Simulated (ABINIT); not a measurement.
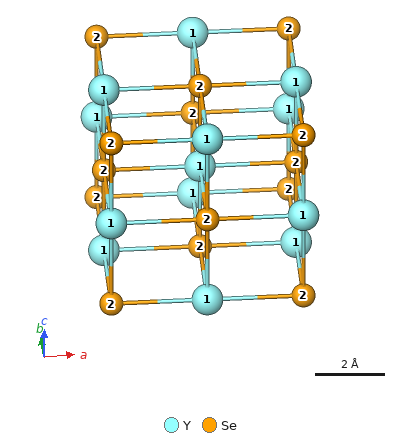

Figure 1. The structure (ball-and-stick view of the cell 4 times as large as that of the calculation, set on its symmetry axes, seen at an oblique angle; atoms are numbered from 1 in the order of the input). An atom can appear more than once, as a periodic image. Near neighbours in the periodic cell (some may lie outside the picture): Y has 6 Se at 2.82 Å; Se has 6 Y at 2.82 Å.

**Positron calculation of YSe (part 1 of 2)**

The run: positron calculation of YSe (2 atoms in the cell). Method and program: Kohn-Sham DFT of a periodic cell, LDA-PZ, JTH PAW LDA v2.0, no spin polarisation (ABINIT 10.8.3).

The structure derives from an entry of the Crystallography Open Database.

## Input file
```
ndtset 2

pp_dirpath "./"
pseudos "Y.LDA_PW-JTH.xml, Se.LDA_PW-JTH.xml"

acell 3*1.0
rprim
     0.0000000000     5.3305840688     5.3305840688
     5.3305840688     0.0000000000     5.3305840688
     5.3305840688     5.3305840688     0.0000000000
ntypat 2
znucl 39 34
natom 2
typat 1 2
chkprim 0
chksymtnons 0
tolsym 1.0e-6
xred
            1/2            1/2            1/2
            0.0            0.0            0.0

ecut 16.0
pawecutdg 32.0
ecutsm 0.5

ixc 2

nstep 80

iomode 3
prteig 0
prtebands 0
prtwf 0

kptopt1 1
ngkpt1 6 6 6
nshiftk1 1
shiftk1 0.0 0.0 0.0
nband1 13
occopt1 3
tsmear1 0.05 eV
tolvrs1 1.0e-10
prtden1 1

positron2 1
ixcpositron2 11
getden2 1
kptopt2 0
nkpt2 1
kpt2 0.0 0.0 0.0
nband2 1
occopt2 2
occ2 1.0
posocc2 1.0
toldfe2 1.0e-7
nline2 10
nnsclo2 2
optforces2 0
optstress2 0
prtden2 0
```

Run on 1 thread of Arm Neoverse V1, 24 GiB of memory available, shared host.

Launched with:
```bash
abinit run.abi > log 2>&1
```

## Log
```
.Version 10.8.3 of ABINIT
 DATASET    1 : space group Fm -3 m (#225); Bravais cF (face-center cubic)
================================================================================
 Values of the parameters that define the memory need for DATASET  1.
     intxc =       0    ionmov =       0      iscf =      17    lmnmax =      18
     lnmax =       6     mgfft =      30  mpssoang =       3    mqgrid =    3001
     natom =       2  nloc_mem =       2    nspden =       1   nspinor =       1
    nsppol =       1      nsym =      48    n1xccc =       1    ntypat =       2
    occopt =       3   xclevel =       1
       mpw =         938          nfft =       27000          nkpt =          16
 PAW method is used; the additional fine FFT grid is defined by:
   mgfftf=        40    nfftf =     64000
================================================================================
================================================================================

 DATASET    2 : space group Fm -3 m (#225); Bravais cF (face-center cubic)
================================================================================
 Values of the parameters that define the memory need for DATASET  2.
     intxc =       0    ionmov =       0      iscf =      17    lmnmax =      18
     lnmax =       6     mgfft =      30  mpssoang =       3    mqgrid =    3001
     natom =       2  nloc_mem =       2    nspden =       1   nspinor =       1
    nsppol =       1      nsym =      48    n1xccc =       1    ntypat =       2
    occopt =       2   xclevel =       1
       mpw =         471          nfft =       27000          nkpt =           1
 PAW method is used; the additional fine FFT grid is defined by:
   mgfftf=        40    nfftf =     64000
================================================================================
================================================================================

--------------------------------------------------------------------------------
------------- Echo of variables that govern the present computation ------------
--------------------------------------------------------------------------------
 -outvars: echo values of preprocessed input variables --------
            acell      1.0000000000E+00  1.0000000000E+00  1.0000000000E+00 Bohr
              amu      8.89058500E+01  7.89600000E+01
          chkprim           0
      chksymtnons           0
             ecut      1.60000000E+01 Hartree
           ecutsm      5.00000000E-01 Hartree
           getden1          0
           getden2          1
              ixc           2
      ixcpositron1          1
      ixcpositron2         11
           jdtset        1    2
           kptopt1          1
           kptopt2          0
         kptrlatt        6    0    0      0    6    0      0    0    6
          kptrlen1     4.52315057E+01
          kptrlen2     3.00000000E+01
            natom           2
            nband1         13
            nband2          1
           ndtset           2
            ngfft          30      30      30
          ngfftdg          40      40      40
             nkpt1         16
             nkpt2          1
            nline1          4
            nline2         10
           nnsclo1          0
           nnsclo2          2
            nstep          80
             nsym          48
           ntypat           2
           occopt1          3
           occopt2          2
        optforces1          2
        optforces2          0
        optstress1          1
        optstress2          0
        pawecutdg      3.20000000E+01 Hartree
         positron1          0
         positron2          1
           prtden1          1
           prtden2          0
        prtebands           0
           prteig           0
            prtwf           0
            rprim      0.0000000000E+00  5.3305840688E+00  5.3305840688E+00
                       5.3305840688E+00  0.0000000000E+00  5.3305840688E+00
                       5.3305840688E+00  5.3305840688E+00  0.0000000000E+00
           shiftk1     0.00000000E+00  0.00000000E+00  0.00000000E+00
           shiftk2     5.00000000E-01  5.00000000E-01  5.00000000E-01
          spgroup         225
           toldfe1     0.00000000E+00 Hartree
           toldfe2     1.00000000E-07 Hartree
           tolsym      1.00000000E-06
           tolvrs1     1.00000000E-10
           tolvrs2     0.00000000E+00
           tsmear1     1.83746611E-03 Hartree
           tsmear2     1.00000000E-02 Hartree
            typat      1  2
           useylm           1
           xangst      2.8208236081E+00  2.8208236081E+00  2.8208236081E+00
                       0.0000000000E+00  0.0000000000E+00  0.0000000000E+00
            xcart      5.3305840688E+00  5.3305840688E+00  5.3305840688E+00
                       0.0000000000E+00  0.0000000000E+00  0.0000000000E+00
             xred      5.0000000000E-01  5.0000000000E-01  5.0000000000E-01
                       0.0000000000E+00  0.0000000000E+00  0.0000000000E+00
            znucl       39.00000   34.00000

================================================================================

 chkinp: Checking input parameters for consistency, jdtset=   1.

 chkinp: Checking input parameters for consistency, jdtset=   2.

================================================================================
== DATASET  1 ==================================================================

--- !DatasetInfo
iteration_state: {dtset: 1, }
dimensions: {natom: 2, nkpt: 16, mband: 13, nsppol: 1, nspinor: 1, nspden: 1, mpw: 938, }
cutoff_energies: {ecut:  16.0, pawecutdg:  32.0, }
electrons: {nelect:   1.70000000E+01, charge:   0.00000000E+00, occopt:   3.00000000E+00, tsmear:   1.83746611E-03, }
meta: {optdriver: 0, ionmov: 0, optcell: 0, iscf: 17, paral_kgb: 0, }
...

 Exchange-correlation functional for the present dataset will be:
  LDA: Perdew-Zunger-Ceperley-Alder - ixc=2
  J.P.Perdew and A.Zunger, PRB 23, 5048 (1981)

 Real(R)+Recip(G) space primitive vectors, cartesian coordinates (Bohr,Bohr^-1):
 R(1)=  0.0000000  5.3305841  5.3305841  G(1)= -0.0937984  0.0937984  0.0937984
 R(2)=  5.3305841  0.0000000  5.3305841  G(2)=  0.0937984 -0.0937984  0.0937984
 R(3)=  5.3305841  5.3305841  0.0000000  G(3)=  0.0937984  0.0937984 -0.0937984
 Unit cell volume ucvol=  3.0293844E+02 bohr^3
 Angles (23,13,12)=  6.00000000E+01  6.00000000E+01  6.00000000E+01 degrees

 Coarse grid specifications (used for wave-functions):

 getcut: wavevector=  0.0000  0.0000  0.0000  ngfft=  30  30  30
         ecut(hartree)=     16.000   => boxcut(ratio)=   2.21253

 getcut : COMMENT -
  Note that boxcut > 2.2 ; recall that boxcut=Gcut(box)/Gcut(sphere) = 2
  is sufficient for exact treatment of convolution.
  Such a large boxcut is a waste : you could raise ecut
  e.g. ecut=   19.581083 Hartrees makes boxcut=2

 Fine grid specifications (used for densities):

 getcut: wavevector=  0.0000  0.0000  0.0000  ngfft=  40  40  40
         ecut(hartree)=     32.000   => boxcut(ratio)=   2.08368

--- Pseudopotential description ------------------------------------------------
- pspini: atom type   1  psp file is ./Y.LDA_PW-JTH.xml
 Pseudopotential format is: paw10
 basis_size (lnmax)=  6 (lmn_size= 18), orbitals=   0   0   1   1   2   2
 Spheres core radius: rc_sph= 2.22006614
 Shapefunction is BESSEL type: shapef(r,l)=aa(1,l)*jl(q(1,l)*r)+aa(2,l)*jl(q(2,l)*r)
 Radius for shape functions =  1.86063522
 Compensation charge density is not taken into account in XC energy/potential

- pspini: atom type   2  psp file is ./Se.LDA_PW-JTH.xml
 Pseudopotential format is: paw10
 basis_size (lnmax)=  4 (lmn_size=  8), orbitals=   0   0   1   1
 Spheres core radius: rc_sph= 2.21132333
 Shapefunction is BESSEL type: shapef(r,l)=aa(1,l)*jl(q(1,l)*r)+aa(2,l)*jl(q(2,l)*r)
 Radius for shape functions =  2.00656599
 Compensation charge density is not taken into account in XC energy/potential

   7.77060799E+02                                ecore*ucvol(ha*bohr**3)
--------------------------------------------------------------------------------

================================================================================

--- !BeginCycle
iteration_state: {dtset: 1, }
solver: {iscf: 17, nstep: 80, nline: 4, wfoptalg: 10, }
tolerances: {tolvrs: 1.00E-10, }
...

     iter   Etot(hartree)      deltaE(h)  residm     nres2
 ETOT  1  -48.581117834176    -4.858E+01 1.059E-01 1.186E+00
 ETOT  2  -48.674958614911    -9.384E-02 8.069E-03 1.589E-01
 ETOT  3  -48.674620356217     3.383E-04 4.099E-04 2.858E-02
 ETOT  4  -48.674565357655     5.500E-05 9.338E-04 8.213E-04
 ETOT  5  -48.674566576614    -1.219E-06 2.926E-04 8.247E-05
 ETOT  6  -48.674566457142     1.195E-07 5.245E-04 1.742E-06
 ETOT  7  -48.674566464612    -7.470E-09 1.188E-04 2.140E-07
 ETOT  8  -48.674566464447     1.652E-10 2.045E-04 6.171E-09
 ETOT  9  -48.674566464442     4.945E-12 4.056E-05 1.818E-10
 ETOT 10  -48.674566464442    -5.116E-13 6.839E-05 1.788E-11

 At SCF step   10       nres2   =  1.79E-11 < tolvrs=  1.00E-10 =>converged.

 Cartesian components of stress tensor (hartree/bohr^3)
  sigma(1 1)=  1.11964232E-07  sigma(3 2)=  0.00000000E+00
  sigma(2 2)=  1.11964232E-07  sigma(3 1)=  0.00000000E+00
  sigma(3 3)=  1.11964232E-07  sigma(2 1)=  0.00000000E+00

--- !ResultsGS
iteration_state: {dtset: 1, }
comment   : Summary of ground state results
lattice_vectors:
- [  0.0000000,   5.3305841,   5.3305841, ]
- [  5.3305841,   0.0000000,   5.3305841, ]
- [  5.3305841,   5.3305841,   0.0000000, ]
lattice_lengths: [   7.53858,    7.53858,    7.53858, ]
lattice_angles: [ 60.000,  60.000,  60.000, ] # degrees, (23, 13, 12)
lattice_volume:   3.0293844E+02
convergence: {deltae: -5.116E-13, res2:  1.788E-11, residm:  6.839E-05, diffor: null, }
etotal    :  -4.86745665E+01
entropy   :   0.00000000E+00
fermie    :   2.89705508E-01
cartesian_stress_tensor: # hartree/bohr^3
- [  1.11964232E-07,   0.00000000E+00,   0.00000000E+00, ]
- [  0.00000000E+00,   1.11964232E-07,   0.00000000E+00, ]
- [  0.00000000E+00,   0.00000000E+00,   1.11964232E-07, ]
pressure_GPa:  -3.2941E-03
xred      :
- [  5.0000E-01,   5.0000E-01,   5.0000E-01,  Y]
- [  0.0000E+00,   0.0000E+00,   0.0000E+00, Se]
cartesian_forces: # hartree/bohr
- [ -0.00000000E+00,  -0.00000000E+00,  -0.00000000E+00, ]
- [ -0.00000000E+00,  -0.00000000E+00,  -0.00000000E+00, ]
force_length_stats: {min:   0.00000000E+00, max:   0.00000000E+00, mean:   0.00000000E+00, }
...

 Integrated electronic density in atomic spheres:
 ------------------------------------------------
 Atom  Sphere_radius  Integrated_density
    1        2.22007          8.12612644
    2        2.21132          4.11158830

================================================================================

 ----iterations are completed or convergence reached----
```

Cost: the ABINIT run behind this (2 atoms in its input) took 8.6 s on one thread of Arm Neoverse V1. The machine was shared with other jobs, which can slow a run.
